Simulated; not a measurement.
# KNbAl4: a trial structure relaxed

Aim: relax a trial structure of KNbAl4 and see where it ends.

Method: DFT PBE, scalar-relativistic, plane waves, PAW.

1 further run of the same task is left out (it didn't finish). Runs told in other sessions of the task aren't counted.

### Step 1. The structure to begin with

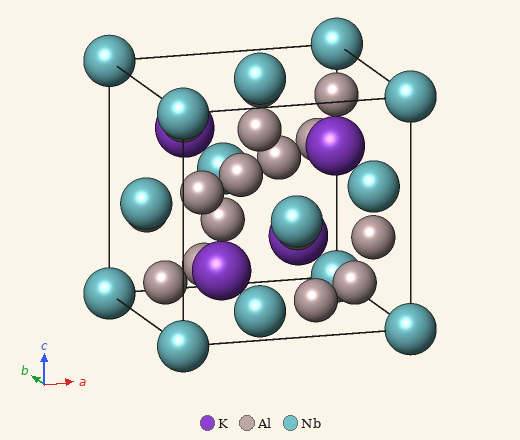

Start, viewed slightly off an axis; potassium purple, aluminium light grey, niobium teal. Atoms on the faces are drawn again on the opposite ones. The cell drawn here is the conventional one.

Structure file:

```cif
data_structure
_symmetry_space_group_name_H-M 'F-43m'
_symmetry_Int_Tables_number 216
_cell_length_a 7.7053
_cell_length_b 7.7053
_cell_length_c 7.7053
_cell_angle_alpha 90.000
_cell_angle_beta 90.000
_cell_angle_gamma 90.000
_cell_volume 457.48
loop_
_atom_site_label
_atom_site_type_symbol
_atom_site_symmetry_multiplicity
_atom_site_Wyckoff_symbol
_atom_site_fract_x
_atom_site_fract_y
_atom_site_fract_z
_atom_site_occupancy
K1 K 4 c 0.25000 0.25000 0.25000 1
Al1 Al 16 e 0.87620 0.37620 0.12380 1
Nb1 Nb 4 a 0.00000 0.00000 0.00000 1
```

A structure generator made this guess: species swapped into a database cell of CeMnNi4 (F-43m, No. 216), with Nb on the Ce sites, K on the Mn sites and Al on the Ni sites. Its size is a rough estimate.

### Step 2. A first look at the guess

input.yaml reads:

```yaml
crystal:
  lattice:
    - [0.0, 3.85267129, 3.85267129]
    - [3.85267129, 0.0, 3.85267129]
    - [3.85267129, 3.85267129, 0.0]
  atoms:
    - { symbol: K, position: [0.75, 0.75, 0.75] }
    - { symbol: Al, position: [0.87138599, 0.37620467, 0.37620467] }
    - { symbol: Al, position: [0.37620467, 0.37620467, 0.37620467] }
    - { symbol: Al, position: [0.37620467, 0.87138599, 0.37620467] }
    - { symbol: Al, position: [0.37620467, 0.37620467, 0.87138599] }
    - { symbol: Nb, position: [0.0, 0.0, 0.0] }
basis:
  ecutwfc: 420
kpoints:
  mp_grid: { grid: [4, 4, 4] }
hamiltonian:
  xc: pbe
scf:
  occupations: { method: gaussian, width: 0.1 }
  lower_state_search: "off"
output:
  forces: true
  stress: true
  eigenvalues: true
```

Launch:

```
dft run input.yaml --threads 1 --pin off --max-ram 2560MiB --backend cpu --events-out ev --progress --plain --runs-dir out
```

Log, shortened:

```text
[...]
SCF converged after 6 iterations
Free energy (F): -8238.551621 eV
[...]
E sigma→0 (E₀):  -8238.533478 eV
Entropy (-TS):   -0.036286 eV (-6.048 meV/atom)
Fermi energy:    8.702926 eV
[...]
--- Forces (eV/Å), atoms counted from 1 ---
  atom   1  K     -0.00000000     0.00000000     0.00000000
  atom   2  Al    -0.28182281     0.28182281     0.28182281
  atom   3  Al    -0.28182281    -0.28182281    -0.28182281
  atom   4  Al     0.28182281    -0.28182281     0.28182281
  atom   5  Al     0.28182281     0.28182281    -0.28182281
  atom   6  Nb     0.00000000    -0.00000000    -0.00000000
[...]
--- Stress (GPa, compression-positive) ---
        0.123212       0.000000      -0.000000
        0.000000       0.123212       0.000000
       -0.000000       0.000000       0.123212
  P = ⅓ Tr σ = 0.1232 GPa (1.232 kbar)
--- Band table (eV; the first three rows and the last of 8) ---
  k-point 0: bands = ["-46.4330", "-22.4616", "-22.4616", "-22.4616", "-21.0308", "-4.7553", "-4.7553", "-4.7553", "-0.4274", "4.9021", "6.2864", "6.2864", "6.2864", "6.7056", "6.7056", "6.7056", "6.9337", "6.9337", "9.6945", "10.9221", "10.9221", "10.9221", "12.2382"]
[...]
```

Run time: 1.1 s. Hardware: 1 thread of INTEL XEON PLATINUM 8581C at 2.30GHz (Emerald Rapids), shared host; peak memory 0.39 GiB.

From the probe: pressure 0.1 GPa, largest force 0.49 eV/Å, gap on this mesh none (metal). The coarse relaxation is skipped.

### Step 3. Spin check on a coarse mesh

input.yaml, as its differences from that of step 2:

```diff
@@ -11,3 +11,3 @@
     - { symbol: Al, position: [0.37620467, 0.37620467, 0.87138599] }
-    - { symbol: Nb, position: [0.0, 0.0, 0.0] }
+    - { symbol: Nb, position: [0.0, 0.0, 0.0], spin: 1.0 }
 basis:
@@ -25 +25,4 @@
   eigenvalues: true
+  populations: true
+magnetization:
+  spin_polarized: true
```

Launch:

```
dft run input.yaml --threads 1 --pin off --max-ram 2560MiB --backend cpu --events-out ev --progress --plain --runs-dir out
```

Log, shortened:

```text
[...]
SCF converged after 14 iterations
Magnetization: 1.3652 μB (17.6826 up, 16.3174 down)
Absolute magnetization: 1.6336 μB (∫|ρ↑−ρ↓|, with the PAW one-centre terms)
Spin contamination: 0.0567 ħ² per cell (⟨S²⟩ above its minimum at these occupations)
Per-site moments (μB) at R_I (Å): [(0.04551773944309731, 1.3165790537239137), (-0.015292150181489496, 1.1129231094759675), (-0.015292150181489531, 1.1129231094759675), (-0.015292150181489491, 1.1129231094759675), (-0.015292150181489434, 1.1129231094759675), (1.0377794926639679, 1.3188879919811023)]
Free energy (F): -8238.610722 eV
[...]
E sigma→0 (E₀):  -8238.601407 eV
Entropy (-TS):   -0.018631 eV (-3.105 meV/atom)
Fermi energy:    8.638014 eV
[...]
--- Forces (eV/Å), atoms counted from 1 ---
  atom   1  K      0.00000000     0.00000000     0.00000000
  atom   2  Al    -0.27113720     0.27113720     0.27113720
  atom   3  Al    -0.27113720    -0.27113720    -0.27113720
  atom   4  Al     0.27113720    -0.27113720     0.27113720
  atom   5  Al     0.27113720     0.27113720    -0.27113720
  atom   6  Nb     0.00000000    -0.00000000     0.00000000
[...]
--- Stress (GPa, compression-positive) ---
        0.646059      -0.000000      -0.000000
       -0.000000       0.646059       0.000000
       -0.000000       0.000000       0.646059
  P = ⅓ Tr σ = 0.6461 GPa (6.461 kbar)
--- Band table (eV; the first three rows and the last of 16) ---
[... band rows left out ...]
[...]
--- Löwdin populations: 6 sites ---
  site symbol       q [e]    m [muB]
     0      K      8.1706     0.0223
     1     Al      3.1906    -0.0173
     2     Al      3.1906    -0.0173
     3     Al      3.1906    -0.0173
     4     Al      3.1906    -0.0173
     5     Nb     12.7883     1.3745
  spilling = 0.008202 (of n_electrons = 34.000000)
```

It took 3.9 s on 1 thread of INTEL XEON PLATINUM 8581C at 2.30GHz (Emerald Rapids), shared host; peak memory 0.41 GiB.

Per atom:

```tsv
atom	moment in the atom's sphere (μB)	Löwdin electrons
K1	0.05	8.17
Al2	-0.02	3.19
Al3	-0.02	3.19
Al4	-0.02	3.19
Al5	-0.02	3.19
Nb6	1.04	12.79
```

The Löwdin counts miss 0.28 of the 34 electrons, which the atomic orbitals do not span, so they are no charges.

The same cell is solved with trial moments on Nb. The largest site moment that stays is 1.04 μB and the cell's total 1.37 μB. The workflow keeps spin only above 0.25 μB on a site, so spin is kept from here on.

[end of part 1 of 2]
